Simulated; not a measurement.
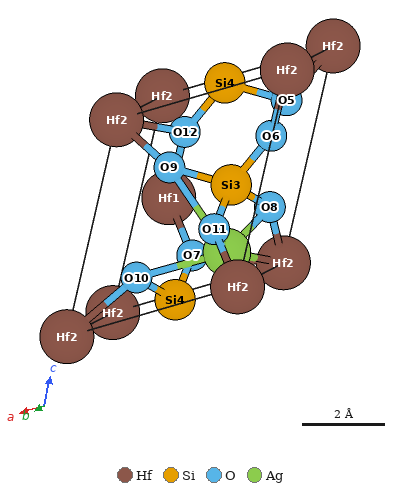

Fig. 1: The structure (ball-and-stick view of the cell of the calculation, seen at an oblique angle; atoms are numbered from 1 in the order of the input).

**Single-point calculation of Hf$_{2}$AgSi$_{2}$O$_{8}$ (charge +1)**

Hf$_{2}$AgSi$_{2}$O$_{8}$ (defect cell, 13 atoms in the cell, total charge +1), computed with DFT PBEsol, scalar-relativistic, plane waves, PAW, PAW set soft_1, no spin polarisation.

The structure derives from an entry of the Crystallography Open Database. Figures and captions count atoms from 1; the log counts them from 0 in places.

### The input
```yaml
crystal:
  lattice:
    - [-3.2915036035, 3.2915036035, 2.9835443046]
    - [3.2915036035, -3.2915036035, 2.9835443046]
    - [3.2915036035, 3.2915036035, -2.9835443046]
  atoms:
    - { symbol: Hf, position: [0.75, 0.25, 0.5] }
    - { symbol: Hf, position: [0.0, 0.0, 0.0] }
    - { symbol: Si, position: [0.25, 0.75, 0.5] }
    - { symbol: Si, position: [0.5, 0.5, 0.0] }
    - { symbol: O, position: [0.1333129343, 0.3180978679, 0.8152150664] }
    - { symbol: O, position: [0.0680978679, 0.7528828015, 0.6847849336] }
    - { symbol: O, position: [0.5028828015, 0.3180978679, 0.1847849336] }
    - { symbol: O, position: [0.0680978679, 0.3833129343, 0.3152150664] }
    - { symbol: O, position: [0.6166870657, 0.9319021321, 0.6847849336] }
    - { symbol: O, position: [0.6819021321, 0.8666870657, 0.1847849336] }
    - { symbol: O, position: [0.2471171985, 0.9319021321, 0.3152150664] }
    - { symbol: O, position: [0.6819021321, 0.4971171985, 0.8152150664] }
    - { symbol: Ag, position: [0.2129083705, 0.6204249629, 0.1666666667] }
total_charge: 1
basis:
  ecutwfc: 420
kpoints:
  mp_grid: { grid: [4, 4, 4] }
hamiltonian:
  xc: pbesol
  pseudopotentials: { kind: paw, paw: { folder: soft_1 } }
scf:
  occupations: { method: gaussian, width: 0.05 }
output:
  forces: true
  stress: true
  eigenvalues: true
  write_density: true
  write_potential: true
  elf: true
  volumetric_format: npy
```

Run on 4 threads of Arm Neoverse N1, 98 GiB of memory available, shared host.

Command:
```bash
dft run input.yaml --threads 4 --pin off --max-ram 8192MiB --backend cpu --events-out ev --progress --plain --runs-dir out
```

### What the program printed
```
Warning: [file] the record states the generating functional pbe (its physics header spells it `PBE`), which answers neither for hamiltonian.xc's functional nor for the pbesol family's — results may be inconsistent (PPs are generated against a specific XC)
Warning: [file] the record states the generating functional pbe (its physics header spells it `PBE`), which answers neither for hamiltonian.xc's functional nor for the pbesol family's — results may be inconsistent (PPs are generated against a specific XC)
Warning: [file] the record states the generating functional pbe (its physics header spells it `PBE`), which answers neither for hamiltonian.xc's functional nor for the pbesol family's — results may be inconsistent (PPs are generated against a specific XC)
Warning: [file] the record states the generating functional pbe (its physics header spells it `PBE`), which answers neither for hamiltonian.xc's functional nor for the pbesol family's — results may be inconsistent (PPs are generated against a specific XC)
Engine: dft, aarch64-unknown-linux-gnu
Pseudopotentials: kind: paw
Pseudopotential: Hf, paw, valence charge 26, recommended cutoff 420 eV (normal), [file]
Pseudopotential: Si, paw, valence charge 4, recommended cutoff 420 eV (normal), [file]
Pseudopotential: O, paw, valence charge 6, recommended cutoff 420 eV (normal), [file]
Pseudopotential: Ag, paw, valence charge 19, recommended cutoff 420 eV (normal), [file]
Functional definition: PBEsol
  exchange = pbesol_x
  correlation = pbesol_c
Crystal: 13 atoms, lattice volume = 129.295 Å³
Basis set: ecut = 420 eV, 2529 PW (Γ), exchange–correlation on 80×80×80 points (8 copies of the dense FFT grid, shifted against one another)
Bands: 76, of which v1, the nominal top of the filled ones, is band 63 counted from 1 (62 counted from 0)
Symmetry: 1 space group operations
Space group: P1 (ITA 1), of the structure as read, at distance tolerance 5.1e-5 Å
k-points: 36 of 64 (time reversal used)
Non-local potential: Hf, projectors of the file, l = 0: 3, l = 1: 2, l = 2: 2, l = 3: 3
Non-local potential: Si, projectors of the file, l = 0: 2, l = 1: 2, l = 2: 1
Non-local potential: O, projectors of the file, l = 0: 2, l = 1: 2, l = 2: 1
Non-local potential: Ag, projectors of the file, l = 0: 3, l = 1: 2, l = 2: 2, l = 3: 1
PAW form: soft (Blöchl's): semilocal exchange-correlation on the pseudo side does not see the compensation charge
PAW frozen core: Hf, regenerated for the run's functional, and the local potential with it (the file was generated under x = pbe(κ = 0.804, μ = 0.2195149727645171), c = pbe(β = 0.06672455060314922))
PAW frozen core: Si, regenerated for the run's functional, and the local potential with it (the file was generated under x = pbe(κ = 0.804, μ = 0.2195149727645171), c = pbe(β = 0.06672455060314922))
PAW frozen core: O, regenerated for the run's functional, and the local potential with it (the file was generated under x = pbe(κ = 0.804, μ = 0.2195149727645171), c = pbe(β = 0.06672455060314922))
PAW frozen core: Ag, regenerated for the run's functional, and the local potential with it (the file was generated under x = pbe(κ = 0.804, μ = 0.2195149727645171), c = pbe(β = 0.06672455060314922))
PAW one-centre angular grid: Hf, 590 points (default); XC on 64 Gauss nodes
PAW one-centre angular grid: Si, 110 points (default); XC on 64 Gauss nodes
PAW one-centre angular grid: O, 110 points (default); XC on 64 Gauss nodes
PAW one-centre angular grid: Ag, 590 points (default); XC on 64 Gauss nodes
Initial density: superposition of atomic densities (chi_scale 0.1, normalization cell, long waves kept (reshape's long-wave potential 0.03 eV rms))
Initial wavefunctions: pseudopotential atomic-orbital guess
Functional: x = pbesol(κ = 0.804, μ = 0.12345679012345678), c = pbesol(β = 0.046)
SCF iter   1: F=—  HF=-44476.778010 eV  |F-HF|=—  |Δ(HF+E_count)|=         —  Δρ=1.41e-1  dr2=3.62e1  ethr=3.10e-3  ⟨swp⟩=6.0  Hψ=10900  notcnv=0
preconditioner: auto → Resta (q_TF=auto, 2.717 Å⁻¹)  ε∞=5.2  [insulator: Δε(μ)=1.484 eV  Ē_g=16.070 eV  σ=0.050 eV  W_gap=1.00  n_scr=46 (ndim 8)  ℏωp=33.0 eV  f_vac=0.000  D(μ)=0.00/eV (n_scr^D=0)  ε∞_Penn≈5.2]
SCF iter   2: F=—  HF=-44468.094866 eV  |F-HF|=—  |Δ(HF+E_count)|=    8.68e0  Δρ=6.41e-2  dr2=9.24e0  ethr=3.10e-3  ⟨swp⟩=3.0  Hψ=5898  notcnv=0  defer=219
SCF iter   3: F=—  HF=-44465.354032 eV  |F-HF|=—  |Δ(HF+E_count)|=    2.74e0  Δρ=2.23e-2  dr2=1.18e0  ethr=3.10e-3  ⟨swp⟩=3.4  Hψ=5614  notcnv=0  defer=213
SCF iter   4: F=—  HF=-44464.692729 eV  |F-HF|=—  |Δ(HF+E_count)|=   6.61e-1  Δρ=1.40e-2  dr2=2.48e-1  ethr=9.40e-4  ⟨swp⟩=3.2  Hψ=5901  notcnv=0  defer=191
SCF iter   5: F=—  HF=-44464.706899 eV  |F-HF|=—  |Δ(HF+E_count)|=   1.42e-2  Δρ=5.19e-3  dr2=2.62e-2  ethr=1.97e-4  ⟨swp⟩=3.2  Hψ=5339  notcnv=0  defer=191
SCF iter   6: F=—  HF=-44464.701514 eV  |F-HF|=—  |Δ(HF+E_count)|=   5.38e-3  Δρ=1.17e-3  dr2=2.42e-3  ethr=2.08e-5  ⟨swp⟩=2.0  Hψ=4884  notcnv=0  defer=191
SCF iter   7: F=—  HF=-44464.702441 eV  |F-HF|=—  |Δ(HF+E_count)|=   9.26e-4  Δρ=5.10e-4  dr2=4.53e-4  ethr=1.92e-6  ⟨swp⟩=2.0  Hψ=4825  notcnv=0  defer=191
SCF iter   8: F=—  HF=-44464.702634 eV  |F-HF|=—  |Δ(HF+E_count)|=   1.94e-4  Δρ=2.47e-4  dr2=6.37e-5  ethr=3.59e-7  ⟨swp⟩=2.0  Hψ=4705  notcnv=0  defer=191
SCF iter   9: F=—  HF=-44464.702616 eV  |F-HF|=—  |Δ(HF+E_count)|=   1.80e-5  Δρ=6.78e-5  dr2=5.10e-6  ethr=5.06e-8  ⟨swp⟩=2.0  Hψ=4920  notcnv=0  defer=191
SCF iter  10: F=—  HF=-44464.702613 eV  |F-HF|=—  |Δ(HF+E_count)|=   3.38e-6  Δρ=3.06e-5  dr2=1.20e-6  ethr=4.05e-9  ⟨swp⟩=2.0  Hψ=4777  notcnv=0  defer=191
SCF iter  11: F=—  HF=-44464.702613 eV  |F-HF|=—  |Δ(HF+E_count)|=   4.77e-7  Δρ=1.51e-5  dr2=3.50e-7  ethr=9.55e-10  ⟨swp⟩=2.0  Hψ=4777  notcnv=0  defer=191
SCF iter  12: F=-44464.702614 eV  HF=-44464.702614 eV  |F-HF|=7.19e-8  |Δ(HF+E_count)|=   2.43e-7  Δρ=5.92e-6  dr2=4.11e-8  ethr=7.94e-11  ⟨swp⟩=16.3  Hψ=24680  notcnv=0
SCF 1 converged in 12 iterations: F = -44464.702614 eV  dr2 = 4.11e-8
  greatest PAW one-centre occupation: 1.003 electrons in one spin orbital (limit 2), on the Ag atom at site 12 (counted from 0), in its partial waves of l = 1
```

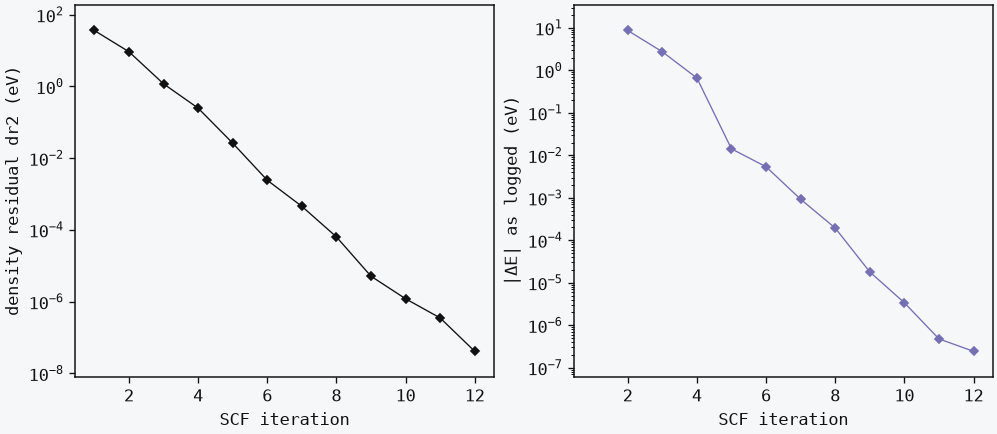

Fig. 2: Convergence of the self-consistent field: density residual dr2 and size of the energy change against the SCF iteration. The residual falls at every step.

```
SCF converged after 12 iterations
Free energy (F): -44464.702614 eV
Harris-Foulkes:  -44464.702614 eV  (|F-HF|=7.19e-8)
Internal energy: -44464.702614 eV  (E = F + TS)
E sigma→0 (E₀):  -44464.702614 eV
Fermi energy:    15.748374 eV
--- Per-component energies (eV) ---
  E_band       = -344.728758
  E_kinetic    = 2755.986925
  E_local      = -20411.247587  (includes V_loc(G=0)·N_el)
  E_nonlocal   = 656.077007
  E_hartree    = 9594.602575
  E_xc         = -1369.494261
  E_vxc        = -1538.256913  (∫ρ·V_xc dr)
  E_paw        = -21309.019269  (= ΣΔE_a)
  E_vpaw       = -996.486758  (= ΣTr[D̂ρ^β])
  E_aug_tail   = 0.006986  (compensation charges beyond the density's cutoff)
  E_ewald      = -14384.785268
  E_core_change = 3.170277  (= ΣΔE_core)
  E_smearing   = -0.000000  (= −TS)
  E_closure    = 0.000000  (closes the sum)
  E_deformation_potential = 21.777622  (in the stress; not in F)
  Σ components = -44464.702614   (vs F -44464.702614, Δ=0.00e0)
--- Forces (eV/Å), atoms counted from 1 ---
  atom   1  Hf     0.27507501    -0.81957356     0.63293892
  atom   2  Hf    -0.66030990    -0.23573534    -0.93319156
  atom   3  Si    21.38512695    13.04270862    -7.43382217
  atom   4  Si    -3.01901066     2.04479738     1.89106379
  atom   5  O     -4.47091956    -1.43571307    -0.16361399
  atom   6  O     -0.50565079    -0.16800288     0.15892287
  atom   7  O     -0.17399503     0.05608390    -0.14789655
  atom   8  O      0.15817655     5.57652560   -11.02570876
  atom   9  O      0.66722430     0.60014274     0.40048115
  atom  10  O     -0.61353385     0.44221946     1.20857864
  atom  11  O     22.19337325    -7.60209530    10.32617449
  atom  12  O      0.04778691    -0.23760952    -0.16147622
  atom  13  Ag   -35.28340017   -11.26378946     5.24756364
  max |Σ_I F_I| component: 5.70e-5 eV/Å
--- Stress (GPa, compression-positive) ---
      104.151679       8.889335       3.264913
        8.889332      38.274845     -21.036770
        3.264915     -21.036772      52.479427
  P = ⅓ Tr σ = 64.9687 GPa (649.687 kbar)
--- Band table (eV; the first three rows and the last of 36) ---
  k-point 0: bands = ["-79.3979", "-48.0780", "-48.0277", "-43.9833", "-42.9953", "-42.6283", "-16.9722", "-16.9363", "-16.8306", "-16.7978", "-16.6916", "-16.6731", "-8.3391", "-6.9499", "-6.6930", "-5.5838", "-5.0101", "-4.7154", "-4.6105", "-4.5393", "2.0261", "2.0365", "2.0545", "2.0633", "2.0686", "2.0811", "2.0892", "2.0913", "2.0957", "2.1037", "2.1160", "2.1211", "2.1513", "2.1555", "2.6229", "4.0360", "4.3924", "5.1815", "5.5281", "6.0146", "6.3867", "6.6409", "6.7416", "7.0242", "7.7498", "7.9633", "8.1855", "8.8385", "9.3051", "9.3330", "9.4886", "9.9361", "10.0754", "10.6297", "10.8394", "11.0051", "11.2146", "11.4897", "11.5480", "11.7850", "11.8705", "12.5924", "14.1838", "17.5396", "17.8115", "18.2512", "18.3397", "18.4246", "18.9015", "19.1863", "19.4648", "19.5745", "20.3521", "20.9183", "21.4020", "21.5873"]
  k-point 1: bands = ["-79.3979", "-48.0779", "-48.0279", "-43.9833", "-42.9953", "-42.6283", "-16.9774", "-16.9267", "-16.8324", "-16.7867", "-16.7045", "-16.6795", "-8.2104", "-6.9285", "-6.7062", "-5.5708", "-5.1264", "-4.7783", "-4.6498", "-4.6391", "2.0190", "2.0350", "2.0479", "2.0611", "2.0645", "2.0705", "2.0822", "2.0854", "2.0984", "2.1088", "2.1124", "2.1232", "2.1507", "2.1548", "2.8876", "4.1707", "4.4580", "5.3065", "5.5657", "6.0781", "6.5903", "6.7346", "6.8741", "7.3724", "7.6936", "7.8866", "8.1057", "8.5342", "8.9107", "9.1736", "9.6440", "9.9077", "10.0963", "10.4697", "10.6600", "10.9167", "11.0334", "11.3666", "11.3828", "11.5922", "11.8468", "12.5225", "14.0349", "17.5670", "17.7001", "18.0550", "18.3419", "18.6693", "18.8876", "19.3616", "19.7060", "19.8577", "20.8715", "21.1223", "21.5363", "21.7806"]
  k-point 2: bands = ["-79.3978", "-48.0777", "-48.0281", "-43.9833", "-42.9953", "-42.6283", "-16.9788", "-16.9234", "-16.8327", "-16.7590", "-16.7378", "-16.6812", "-8.0658", "-6.8875", "-6.7466", "-5.5571", "-5.2697", "-4.8106", "-4.7569", "-4.6786", "2.0109", "2.0327", "2.0477", "2.0539", "2.0611", "2.0668", "2.0817", "2.0825", "2.0977", "2.1110", "2.1132", "2.1249", "2.1504", "2.1531", "3.1722", "4.2241", "4.5162", "5.4504", "5.7884", "6.3670", "6.6313", "6.7972", "6.9652", "7.2268", "7.7270", "7.8744", "8.2319", "8.4011", "8.8403", "9.0762", "9.3037", "9.6487", "9.9804", "10.4957", "10.5474", "10.7772", "11.0638", "11.1000", "11.3076", "11.4472", "11.7780", "12.4444", "13.8911", "17.2512", "17.5371", "18.3571", "18.4780", "18.6657", "18.8267", "19.7632", "19.9500", "20.6419", "20.7819", "20.9238", "21.4381", "22.2325"]
  k-point 35: bands = ["-79.3979", "-48.0777", "-48.0283", "-43.9832", "-42.9950", "-42.6283", "-17.0198", "-16.8852", "-16.8586", "-16.8102", "-16.7013", "-16.6427", "-8.0298", "-7.0172", "-6.8620", "-5.6440", "-5.0193", "-4.7402", "-4.7139", "-4.5254", "2.0313", "2.0448", "2.0495", "2.0629", "2.0661", "2.0840", "2.0859", "2.0900", "2.0991", "2.1039", "2.1191", "2.1239", "2.1514", "2.1533", "2.9068", "3.6961", "4.4776", "5.3841", "5.7470", "6.0864", "6.5382", "6.6302", "7.0962", "7.2135", "7.6253", "8.1962", "8.2874", "8.8435", "9.0516", "9.2581", "9.7673", "10.1109", "10.1597", "10.4263", "10.5094", "10.6962", "10.8520", "10.8615", "11.2606", "11.3895", "11.9272", "12.2383", "13.4242", "18.1863", "18.3464", "18.4141", "18.5654", "18.7983", "18.9682", "19.2845", "19.7170", "20.2845", "20.4625", "21.1356", "21.3379", "22.0756"]
```

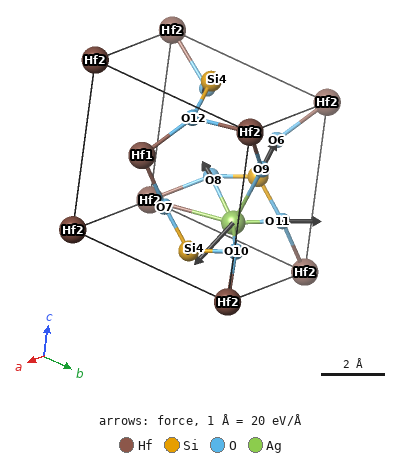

Fig. 3: Forces on the atoms as black arrows (ball-and-stick view of the cell of the calculation, seen slightly off an axis; atoms are numbered from 1 in the order of the input); the smallest are left out. The largest act on Ag13 (37.41 eV/Å); Si3 (26.13 eV/Å); O11 (25.63 eV/Å); O8 (12.36 eV/Å). The geometry is not a stationary point of this energy.

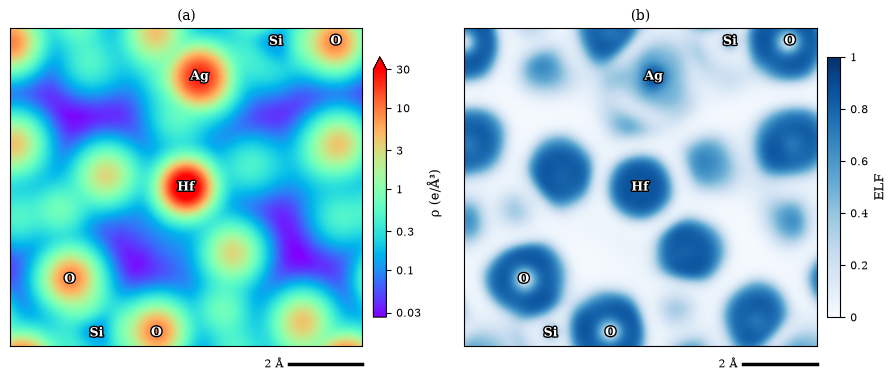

Fig. 4: (a) valence electron density; (b) electron localisation function on the (111) plane of the calculation cell. The section cuts through Hf, Si, O and Ag sites. Si–O (1.63 Å): the density is about 1.2 e/Å³ at the midpoint; the ELF peaks at about 0.85 between the atoms (a polar covalent bond). Away from the nuclei the density in this plane falls to 0.03 e/Å³ at its lowest. The strong features right at Hf and Ag lie inside the PAW spheres (semicore, d or f shells) and say nothing about bonding. In a PAW calculation such maps are meaningful between the atoms, not at the nuclei.

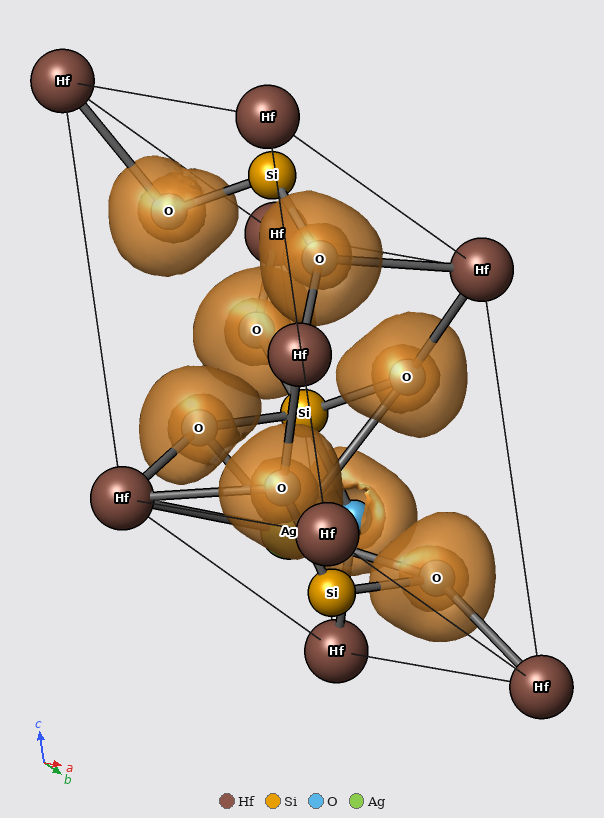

Fig. 5: Isosurface of the electron localisation function at 0.75 (orange), seen at an oblique angle. Core shells and regions of very low density are left out. Sticks mark near contacts. The outline is the calculation cell. Values along the shortest contacts: Ag–O (1.58 Å): the ELF peaks at about 0.70 in the valence shell of O, 0.5 Å from its nucleus, and drops to about 0.25 between the two atoms.

### Results in brief

```csv
quantity,value
outcome,converged
electrons treated,126
free energy,−44464.7026 eV
Fermi energy,15.748 eV
gap on the k-point mesh,3.01 eV
pressure,64.97 GPa
largest force (length of the vector),37.408 eV/Å
wall time,34 s (CPU time 2.2 min)
peak memory,0.67 GiB
```

### Notes

Warnings of the run: the PAW datasets were made with another functional. Spin–orbit coupling is left out, which matters for Hf.
